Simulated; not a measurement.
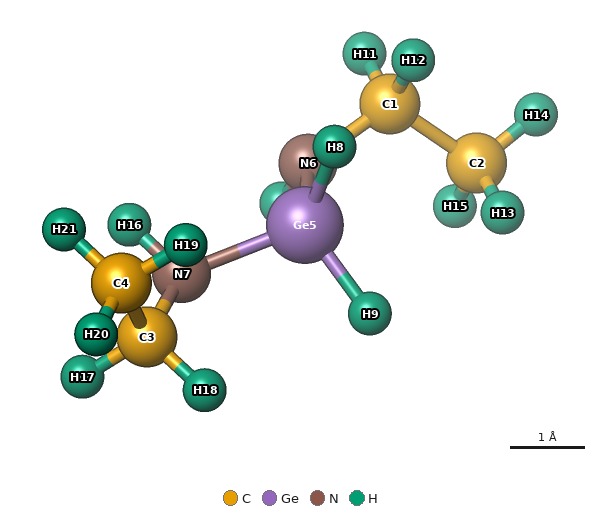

The input geometry (ball-and-stick view, seen at a tilt; atoms are numbered from 1 in the order of the input). Sticks mark near contacts.

**Geometry relaxation, with input and output: C4H14GeN2 (part 1 of 2)**

The run: geometry relaxation of C4H14GeN2. Method and program: RKS r2SCAN-D4/def2-SVP.

The geometry: GFN2-xTB start. Figures and captions count atoms from 1; the log counts them from 0 in places.

## Output
```
Functional definition: r2SCAN
  name "r2SCAN"
  cite "Furness, Kaplan, Ning, Perdew & Sun, J. Phys. Chem. Lett. 11, 8208 (2020) doi:10.1021/acs.jpclett.0c02405"
  cite "Furness, Kaplan, Ning, Perdew & Sun, J. Phys. Chem. Lett. 11, 9248 (2020) doi:10.1021/acs.jpclett.0c03077"
  parent r2scan
  parameter k0 = 0.174
  parameter k1 = 0.065
  parameter a1 = 4.9479
  exchange = r2scan_x(k0 = k0, k1 = k1, a1 = a1)
  correlation = r2scan_c
these checks for a lower state are left out or cut short: stability, starts, cluster_reference, orbital_swaps, neighbouring_geometries, increment
2139 factors; their error is unknown
mean field evaluation 1: about -63839.8627 eV, gradient 8.9e1 eV
mean field evaluation 2: about -63805.5252 eV, gradient 1.5e2 eV
mean field evaluation 4: about -63857.6703 eV, gradient 9.4e0 eV
mean field evaluation 8: about -63857.8811 eV, gradient 1.8e-1 eV
mean field evaluation 16: about -63857.7618 eV, gradient 1.7e-3 eV
mean field -63857.76179088 eV, -2346.7294614694 hartree, gradient 4.0e-6 eV, S^2 0.000000; 0 other end points of the search recorded, 0 dependent functions left out
the calculation of the forces begins
reference -63857.76180506 eV, -2346.7294619902 hartree; 42, 42 occupied and 144, 144 virtual orbitals, 2139 factors
relax step   1: F+E_penalty+E_count = -63857.88484689 eV  Δ(F+E_penalty+E_count) = +0.000e0 eV  max|allowed force component| = 5.052e-1 eV/Å  Δτ_max = 0.0000 Å  (19 SCF iters, accepted)
these checks for a lower state are left out or cut short: stability, starts, cluster_reference, orbital_swaps, neighbouring_geometries, increment
2139 factors; their error is unknown
mean field -63857.84465943 eV, -2346.7325068325 hartree, gradient 2.6e-6 eV, S^2 0.000000; 0 other end points of the search recorded, 0 dependent functions left out
the calculation of the forces begins
reference -63857.84467374 eV, -2346.7325073581 hartree; 42, 42 occupied and 144, 144 virtual orbitals, 2139 factors
relax step   2: F+E_penalty+E_count = -63857.96688254 eV  Δ(F+E_penalty+E_count) = -8.204e-2 eV  max|allowed force component| = 2.127e-1 eV/Å  Δτ_max = 0.0704 Å  (19 SCF iters, accepted)
these checks for a lower state are left out or cut short: stability, starts, cluster_reference, orbital_swaps, neighbouring_geometries, increment
2139 factors; their error is unknown
mean field evaluation 32: about -63857.9623 eV, gradient 2.9e-2 eV
mean field -63857.85588934 eV, -2346.7329195240 hartree, gradient 2.6e-6 eV, S^2 0.000000; 0 other end points of the search recorded, 0 dependent functions left out
the calculation of the forces begins
reference -63857.85590369 eV, -2346.7329200511 hartree; 42, 42 occupied and 144, 144 virtual orbitals, 2139 factors
relax step   3: F+E_penalty+E_count = -63857.97779051 eV  Δ(F+E_penalty+E_count) = -1.091e-2 eV  max|allowed force component| = 5.049e-2 eV/Å  Δτ_max = 0.0590 Å  (19 SCF iters, accepted)
these checks for a lower state are left out or cut short: stability, starts, cluster_reference, orbital_swaps, neighbouring_geometries, increment
2139 factors; their error is unknown
mean field -63857.85634404 eV, -2346.7329362338 hartree, gradient 2.5e-6 eV, S^2 0.000000; 0 other end points of the search recorded, 0 dependent functions left out
the calculation of the forces begins
reference -63857.85635838 eV, -2346.7329367606 hartree; 42, 42 occupied and 144, 144 virtual orbitals, 2139 factors
relax step   4: F+E_penalty+E_count = -63857.97834959 eV  Δ(F+E_penalty+E_count) = -5.591e-4 eV  max|allowed force component| = 1.240e-1 eV/Å  Δτ_max = 0.0252 Å  (19 SCF iters, accepted)
these checks for a lower state are left out or cut short: stability, starts, cluster_reference, orbital_swaps, neighbouring_geometries, increment
2139 factors; their error is unknown
mean field -63857.85997425 eV, -2346.7330696417 hartree, gradient 2.5e-6 eV, S^2 0.000000; 0 other end points of the search recorded, 0 dependent functions left out
the calculation of the forces begins
reference -63857.85998859 eV, -2346.7330701684 hartree; 42, 42 occupied and 144, 144 virtual orbitals, 2139 factors
relax step   5: F+E_penalty+E_count = -63857.98176908 eV  Δ(F+E_penalty+E_count) = -3.419e-3 eV  max|allowed force component| = 6.192e-2 eV/Å  Δτ_max = 0.0434 Å  (19 SCF iters, accepted)
these checks for a lower state are left out or cut short: stability, starts, cluster_reference, orbital_swaps, neighbouring_geometries, increment
2139 factors; their error is unknown
mean field -63857.86206426 eV, -2346.7331464479 hartree, gradient 2.6e-6 eV, S^2 0.000000; 0 other end points of the search recorded, 0 dependent functions left out
the calculation of the forces begins
reference -63857.86207859 eV, -2346.7331469745 hartree; 42, 42 occupied and 144, 144 virtual orbitals, 2139 factors
relax step   6: F+E_penalty+E_count = -63857.98375631 eV  Δ(F+E_penalty+E_count) = -1.987e-3 eV  max|allowed force component| = 4.229e-2 eV/Å  Δτ_max = 0.0544 Å  (19 SCF iters, accepted)
these checks for a lower state are left out or cut short: stability, starts, cluster_reference, orbital_swaps, neighbouring_geometries, increment
2139 factors; their error is unknown
mean field evaluation 64: about -63857.8631 eV, gradient 2.0e-6 eV
mean field -63857.86307515 eV, -2346.7331835976 hartree, gradient 2.5e-6 eV, S^2 0.000000; 0 other end points of the search recorded, 0 dependent functions left out
the calculation of the forces begins
reference -63857.86308947 eV, -2346.7331841239 hartree; 42, 42 occupied and 144, 144 virtual orbitals, 2139 factors
relax step   7: F+E_penalty+E_count = -63857.98479866 eV  Δ(F+E_penalty+E_count) = -1.042e-3 eV  max|allowed force component| = 3.379e-2 eV/Å  Δτ_max = 0.0428 Å  (19 SCF iters, accepted)
these checks for a lower state are left out or cut short: stability, starts, cluster_reference, orbital_swaps, neighbouring_geometries, increment
2139 factors; their error is unknown
mean field -63857.86373159 eV, -2346.7332077212 hartree, gradient 2.5e-6 eV, S^2 0.000000; 0 other end points of the search recorded, 0 dependent functions left out
the calculation of the forces begins
reference -63857.86374591 eV, -2346.7332082475 hartree; 42, 42 occupied and 144, 144 virtual orbitals, 2139 factors
relax step   8: F+E_penalty+E_count = -63857.98547772 eV  Δ(F+E_penalty+E_count) = -6.791e-4 eV  max|allowed force component| = 1.708e-2 eV/Å  Δτ_max = 0.0232 Å  (20 SCF iters, accepted)
these checks for a lower state are left out or cut short: stability, starts, cluster_reference, orbital_swaps, neighbouring_geometries, increment
2139 factors; their error is unknown
mean field -63857.86396675 eV, -2346.7332163633 hartree, gradient 2.5e-6 eV, S^2 0.000000; 0 other end points of the search recorded, 0 dependent functions left out
the calculation of the forces begins
reference -63857.86398107 eV, -2346.7332168897 hartree; 42, 42 occupied and 144, 144 virtual orbitals, 2139 factors
relax step   9: F+E_penalty+E_count = -63857.98576359 eV  Δ(F+E_penalty+E_count) = -2.859e-4 eV  max|allowed force component| = 9.671e-3 eV/Å  Δτ_max = 0.0226 Å  (20 SCF iters, accepted)
```

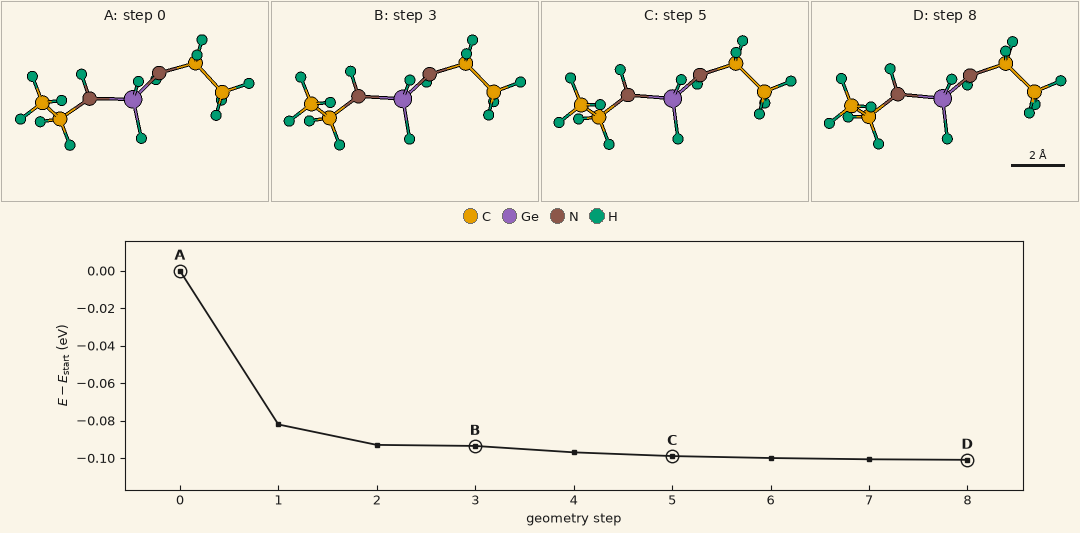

Frames of the relaxation (ball-and-stick view, seen at a tilt) above the curves, on which the letters mark them (the first geometry is step 0 here and step 1 in the log).

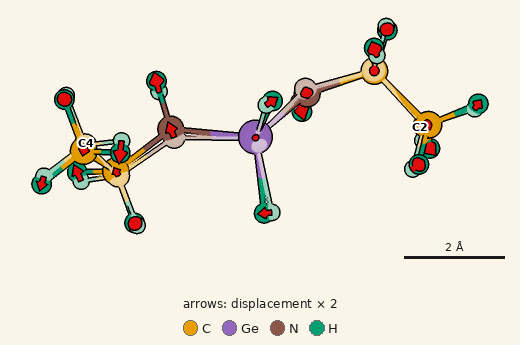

Start (faint) and end (solid) with the displacements as red arrows, magnified 2 times (ball-and-stick view, seen at a tilt). The two geometries are laid on each other by the best rigid fit. After 8 geometry steps the energy has fallen by 0.101 eV. Largest force component: 0.51 eV/Å at the start, 0.0097 eV/Å at the end. H13 moves most after the best rigid fit: 0.27 Å. Largest moves by element: H 0.27 Å, N 0.18 Å, C 0.14 Å, Ge 0.06 Å. Among the contacts that change: Ge5–H8 1.518 → 1.549 Å, Ge5–N6 1.812 → 1.830 Å, C2–H13 1.089 → 1.103 Å, C1–H12 1.093 → 1.105 Å. Among the angles that change: H17–C3–H18 108.0° → 105.5°, C3–N7–H16 110.8° → 112.9°. (Atoms are counted from 1 in the order of the input.)

```
Total energy: -63857.98577791 eV, -2346.7376928409 hartree
Atom 0 at    -0.356461     2.665754     0.851768 Å, force     0.003244     0.004259    -0.001721 eV/Å
Atom 1 at     0.480604     3.607421    -0.013157 Å, force    -0.004114    -0.009671     0.000710 eV/Å
Atom 2 at    -0.357047    -2.649758    -0.903229 Å, force     0.002190    -0.002642     0.002886 eV/Å
Atom 3 at     0.300431    -3.625559     0.071959 Å, force    -0.003413     0.009372    -0.001573 eV/Å
Atom 4 at     0.346013    -0.008163     0.022947 Å, force     0.002037    -0.000368     0.000345 eV/Å
Atom 5 at    -0.767230     1.432630     0.204436 Å, force    -0.003019     0.006378     0.005079 eV/Å
Atom 6 at    -0.797393    -1.395024    -0.319906 Å, force    -0.001569    -0.007189    -0.005870 eV/Å
Atom 7 at     1.146276    -0.016401     1.348858 Å, force     0.000983    -0.000301     0.004261 eV/Å
Atom 8 at     1.326289    -0.042516    -1.175541 Å, force     0.001648     0.000340    -0.003985 eV/Å
Atom 9 at    -1.380884     1.589326    -0.593419 Å, force    -0.001927    -0.002813    -0.002503 eV/Å
Atom 10 at    -1.255846     3.202490     1.210978 Å, force     0.002486    -0.001393    -0.001712 eV/Å
Atom 11 at     0.212797     2.400716     1.761315 Å, force    -0.001773     0.000209     0.000650 eV/Å
Atom 12 at     1.421478     3.124774    -0.326833 Å, force    -0.001872     0.002574     0.000657 eV/Å
Atom 13 at     0.736276     4.533470     0.528146 Å, force     0.002008     0.002916     0.000493 eV/Å
Atom 14 at    -0.067363     3.892494    -0.927159 Å, force     0.002334    -0.000919     0.001163 eV/Å
Atom 15 at    -1.525963    -1.518261     0.381313 Å, force    -0.002387     0.003021     0.002236 eV/Å
Atom 16 at    -1.219851    -3.144946    -1.389364 Å, force     0.001898     0.000940     0.001826 eV/Å
Atom 17 at     0.349483    -2.416875    -1.720621 Å, force    -0.001473    -0.000201    -0.001323 eV/Å
Atom 18 at     1.208259    -3.186635     0.518898 Å, force    -0.001690    -0.002321    -0.000779 eV/Å
Atom 19 at     0.586827    -4.565641    -0.428218 Å, force     0.001866    -0.002921    -0.000156 eV/Å
Atom 20 at    -0.386683    -3.879285     0.896838 Å, force     0.002544     0.000727    -0.000682 eV/Å
Dipole moment:    -0.069000     0.001825    -0.004654 e Å
Checks for a lower state left out: stability, starts, cluster_reference, orbital_swaps, neighbouring_geometries, increment
```

The r2SCAN-D4/def2-SVP relaxation behind this (21 atoms in its input) needed 24 s of wall time on 4 threads of AMD EPYC 7B13. Command: `dft run in.yaml --threads 4 --pin off --events-out ev --progress --plain --max-ram 4787MiB`. The host was shared, so the time is rough. The program was a development build.
